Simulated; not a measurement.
# TlGaSe2 (I4/mcm): how G0W0 depends on its starting point, part 2 of 2

Aim: G0W0 for TlGaSe2 (I4/mcm) on several starting functionals, at one mesh, band count and screening cutoff.

G0W0 on several functionals, plane waves, PAW. Known limits of the many-body steps: not at the basis limit; no spin-orbit coupling.

So far. Step 2 (G0W0 on PBE): The gap on the mesh goes from 0.46 eV to 1.16 eV, a correction of +0.70 eV. Between the two edge states, bare exchange in place of the xc potential would open the gap by 4.84 eV, and correlation takes back 4.14 eV.

In doubt: masses and optical values from hybrid runs of this build are listed as unsure (step 4), which bears on the screening that GW takes from such a start.

## 3. G0W0 on r2SCAN

One-shot GW remembers its start. Another functional's orbitals and levels show by how much.

This step: G0W0 on r2SCAN, plane waves, PAW.

Input file input.yaml:

```yaml
crystal:
  lattice:
    - [-4.0265, 4.0265, 3.2085]
    - [4.0265, -4.0265, 3.2085]
    - [4.0265, 4.0265, -3.2085]
  atoms:
    - { symbol: Tl, position: [0.25, 0.25, 0.0] }
    - { symbol: Tl, position: [0.75, 0.75, 0.0] }
    - { symbol: Ga, position: [0.75, 0.25, 0.5] }
    - { symbol: Ga, position: [0.25, 0.75, 0.5] }
    - { symbol: Se, position: [0.657, 0.157, 0.814] }
    - { symbol: Se, position: [0.157, 0.343, 0.5] }
    - { symbol: Se, position: [0.343, 0.843, 0.186] }
    - { symbol: Se, position: [0.843, 0.657, 0.5] }
kpoints:
  mp_grid: { grid: [4, 4, 4] }
hamiltonian:
  xc: r2scan
scf:
  occupations: { method: fixed }
gw:
  n_empty_bands: 956
  ecut_chi: 160.0
  qp_bands: [v2, c2]
  qp_kpoints: band_edges
  screening: { model: contour_deformation }
```

Launch:

```sh
$ dft run input.yaml --threads 3 --pin off --max-ram 64512MiB --backend cuda --events-out ev --progress --plain --runs-dir out --devices 1 --max-vram 24GiB  # rebuilt from the run's record
```

Numbers of over 12 decimals in the logs are rounded to 6 here.

The log of the run:

```text
GPUs: using 1 of 1 available (devices: 1).
[...]
GPU FFT provider: cuFFT
GPU libraries: cuBLAS 13.8.2, cuFFT 12.4.0, cuSOLVER 12.3.4
Crystal: 8 atoms, lattice volume = 208.074 Å³
Basis set: ecut = 500 eV, 5271 PW (Γ), exchange–correlation on 192×192×192 points (64 copies of the dense FFT grid, shifted against one another)
Bands: 70, of which v1, the nominal top of the filled ones, is band 58 counted from 1 (57 counted from 0)
Symmetry: 16 space group operations
[...]
k-points: 13 of 64
[...]
GPU buffer pool allocated for 110592 grid points (all kernels)
[...]
SCF iter   1: F=—  HF=-52415.601829 eV  |F-HF|=—  |Δ(HF+E_count)|=         —  Δρ=7.62e-3  dr2=8.37e-2  dr2_τ=2.46e-2  ethr=1.77e-3  ⟨swp⟩=5.0  Hψ=2939  notcnv=0  defer=127
[...]
SCF iter   8: F=-52415.618814 eV  HF=-52415.618814 eV  |F-HF|=7.97e-9  |Δ(HF+E_count)|=   8.12e-8  Δρ=2.21e-6  dr2=1.21e-8  dr2_τ=2.96e-10  ethr=8.62e-11  ⟨swp⟩=8.7  Hψ=3213  notcnv=0
SCF 1 converged in 8 iterations: F = -52415.618814 eV  dr2 = 1.21e-8
[...]
NSCF: frozen V_eff on 13 k-points
[...]
G₀W₀ screening: q 1/13
[... further progress lines ...]
[...]
SCF converged after 8 iterations
Free energy (F): -52415.618814 eV
[...]
Internal energy: -52415.618814 eV  (E = F + TS)
E sigma→0 (E₀):  -52415.618814 eV
Fermi energy:    7.336246 eV
[...]
--- Band table (eV; the first three rows and the last of 13) ---
  k-point 0: bands = [... 54 lower, 6.2141, 6.2390, 6.4683, 6.4683, 10.3270, 10.7513, 11.0956, 11.0956, ... 8 higher]
  k-point 1: bands = [... 54 lower, 5.7659, 6.0845, 6.6146, 6.7670, 9.6344, 9.9307, 10.4904, 11.7998, ... 8 higher]
  k-point 2: bands = [... 54 lower, 5.7071, 6.4213, 6.5209, 6.6897, 8.8343, 9.7847, 9.8218, 10.9683, ... 8 higher]
  k-point 12: bands = [... 54 lower, 5.6783, 5.6783, 6.6905, 7.3362, 8.1501, 10.5614, 11.1465, 11.1465, ... 8 higher]
[...]
1    57      6.6146   -17.7705     1.5741   -15.6470  0.7667     6.0599     6.0653  root
     1    58      6.7670   -17.9635     1.7000   -15.7457  0.7636     6.2446     6.2493  root
     1    59      9.6344    -9.5999    -3.2541   -12.9202  0.7859     9.7007     9.7006  root
     1    60      9.9307    -8.3178    -3.6384   -12.0057  0.8026     9.9803     9.9802  root
     2    57      6.5209   -16.8973     1.3832   -14.9409  0.7676     5.9416     5.9477  root
     2    58      6.6897   -17.5269     1.5901   -15.4206  0.7662     6.1691     6.1736  root
     2    59      8.8343    -8.8695    -3.1069   -11.9941  0.7984     8.8519     8.8519  root
     2    60      9.7847    -9.4076    -3.6830   -13.3204  0.7915    10.0153    10.0146  root
[...]
12    57      6.6905   -17.3630     1.8230   -15.0289  0.7558     6.1743     6.1794  root
    12    58      7.3362   -17.6616     1.0552   -16.0661  0.7741     6.7916     6.7960  root
    12    59      8.1501    -8.3075    -3.0665   -11.3663  0.8057     8.1424     8.1424  root
    12    60     10.5614   -10.4904    -4.0439   -14.8574  0.7798    10.8861    10.8844  root
```

Run time: 75 s. Hardware: 1 × NVIDIA H100 80GB HBM3 (shared by 3 runs) with 3 threads of AMD EPYC 7R13 (Zen 3), shared host; peak memory 5 GiB; 2.3 min of CPU time.

This step gave:

```
bands summed                                 : 1014
RPA ε∞ on this mesh (eigenvalues)            : 7.176, 7.176, 7.931
plane waves in the screening matrix          : 987
q-points in the mesh                         : 64
G0W0 gap on the mesh                         : 1.346 eV
k of the valence top                         : -0.5, -0.5, -0.5
k of the conduction bottom                   : -0.5, -0.5, -0.5
starting gap on the mesh                     : 0.8138 eV
Z at the valence top                         : 0.7741
Z at the conduction bottom                   : 0.8057
least direct G0W0 gap on the computed points : 1.346 eV
```

Against the run with 4×4×4 mesh, 956 empty bands, screening to 160 eV on PBE, the gap moves by +0.18 eV, while the start moved by +0.35 eV.

## 4. G0W0 on HSE06

This step: G0W0 on HSE06, plane waves, PAW.

input.yaml: that of step 3 with these lines changed.

```diff
@@ -17,3 +17,3 @@
 hamiltonian:
-  xc: r2scan
+  xc: hse06
 scf:
```

The log of the run:

```text
GPUs: using 1 of 1 available (devices: 1).
[...]
davidson cushion auto → on  (no smearing: the cushion is to keep the highest requested band from converging to the state above it; pin scf.eigensolver.cushion to override)
[...]
GPU FFT provider: cuFFT
GPU libraries: cuBLAS 13.8.2, cuFFT 12.4.0, cuSOLVER 12.3.4
Crystal: 8 atoms, lattice volume = 208.074 Å³
Basis set: ecut = 420 eV, 4047 PW (Γ)
[...]
2    59      8.8865    -8.6438    -3.0908   -11.7063  0.8106     8.8582     8.8582  root
     2    60      9.8745    -8.0218    -3.5191   -11.5140  0.8159     9.8477     9.8477  root
[...]
12    57      6.3897   -17.2650     1.7016   -15.2092  0.7707     6.0336     6.0355  root
    12    58      7.1688   -17.4974     0.9314   -16.0954  0.7887     6.6954     6.6981  root
    12    59      8.1544    -8.1751    -3.0401   -11.1990  0.8169     8.1383     8.1383  root
    12    60     10.9355   -10.2202    -3.9718   -14.2321  0.7933    10.9756    10.9756  root
[key lines of the parts left out:]
Free energy (F): -52349.313034 eV
Fermi energy:    7.168775 eV
```

Wall time 3.3 min (1 × NVIDIA H100 80GB HBM3 (shared by 3 runs) with 3 threads); peak memory 5.1 GiB.

Numbers from this step:

```yaml
bands_summed: 1014
rpa_eps_infinity_on_this_mesh_eigenvalues: 6.567, 6.567, 7.298
plane_waves_in_the_screening_matrix: 987
g0w0_gap_on_the_mesh: 1.440 eV
k_of_the_valence_top: -0.5, -0.5, -0.5
k_of_the_conduction_bottom: -0.5, -0.5, -0.5
starting_gap_on_the_mesh: 0.9857 eV
least_direct_g0w0_gap_on_the_computed_points: 1.440 eV
```

Against the run with 4×4×4 mesh, 956 empty bands, screening to 160 eV on r2SCAN, the gap moves by +0.09 eV, while the start moved by +0.17 eV.

## 5. Side by side

All on the 4×4×4 mesh with 956 empty bands and screening to 160 eV. Times are wall times on 1 × NVIDIA H100 80GB HBM3 (shared by 3 runs) with 3 threads of AMD EPYC 7R13 (Zen 3), shared host, good to a factor of about two.

| start | starting gap (eV) | shift (eV) | G0W0 gap (eV) | RPA ε∞ (harmonic mean) | Z (valence, conduction) | time |
| --- | --- | --- | --- | --- | --- | --- |
| PBE | 0.46 | +0.70 | 1.16 | 8.91 | 0.76, 0.79 | 70 s |
| r2SCAN | 0.81 | +0.53 | 1.35 | 7.41 | 0.77, 0.81 | 75 s |
| HSE06 | 0.99 | +0.45 | 1.44 | 6.79 | 0.79, 0.82 | 3.3 min |

The parts of the quasiparticle energy at the two band edges (eV; QP = start + Σx + Σc − Vxc):

| run | edge | start | Σx | Σc | Vxc | Z | QP |
| --- | --- | --- | --- | --- | --- | --- | --- |
| PBE | valence top | 7.61 | -17.56 | 1.09 | -15.73 | 0.76 | 6.87 |
| PBE | conduction bottom | 8.07 | -8.43 | -3.06 | -11.45 | 0.79 | 8.03 |
| r2SCAN | valence top | 7.34 | -17.66 | 1.06 | -16.07 | 0.77 | 6.80 |
| r2SCAN | conduction bottom | 8.15 | -8.31 | -3.07 | -11.37 | 0.81 | 8.14 |
| HSE06 | valence top | 7.17 | -17.50 | 0.93 | -16.10 | 0.79 | 6.70 |
| HSE06 | conduction bottom | 8.15 | -8.18 | -3.04 | -11.20 | 0.82 | 8.14 |

For a hybrid start, Vxc holds its share of exact exchange.

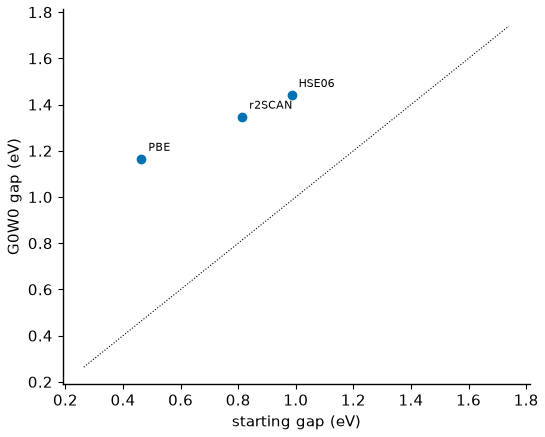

G0W0 gap against starting gap; on the dotted line the correction would vanish.

## 6. Results

| Item | Value |
| --- | --- |
| G0W0@PBE | 1.16 eV (start 0.46 eV) |
| G0W0@r2SCAN | 1.35 eV (start 0.81 eV) |
| G0W0@HSE06 | 1.44 eV (start 0.99 eV) |
| known limits | not at the basis limit; no spin-orbit coupling |

**Reading.** The starting gaps span 0.52 eV and the G0W0 gaps 0.28 eV. Between PBE and HSE06, 0.28 eV of the 0.52 eV survives, 53 %. The smallest correction, +0.45 eV, is on HSE06, the start nearest to reproducing itself, though another is as near within the errors. Bands and cutoff are finite, so the gap is not at the basis limit. The miss can reach some tenths of an eV and take either sign; the mesh is an error of its own. Where an edge is built on 6p states of lead, bismuth or thallium, scalar-relativistic gaps usually stand too wide, by a few tenths to over one eV. The many-body steps are scalar-relativistic: spin-orbit coupling is not in them.

[Paths, hosts, dates, memory and timing lines, banners, echoed tables and standing remarks are left out of the program output.]

[Logs are printed without paths, hosts, clocks, repeated set-up lines and the standing remarks that a program may print on its own settings, such as how far it seeks lower states.]

[Runs of the session that timed out or met a known fault of the program may be left out.]

[Cells called generated may have been cut or substituted from an entry of the Crystallography Open Database or the Materials Project.]

[Hosts, paths, dates, database ids (printed as entryN), source tags and the programs' standing remarks are cut or masked in the printed files.]
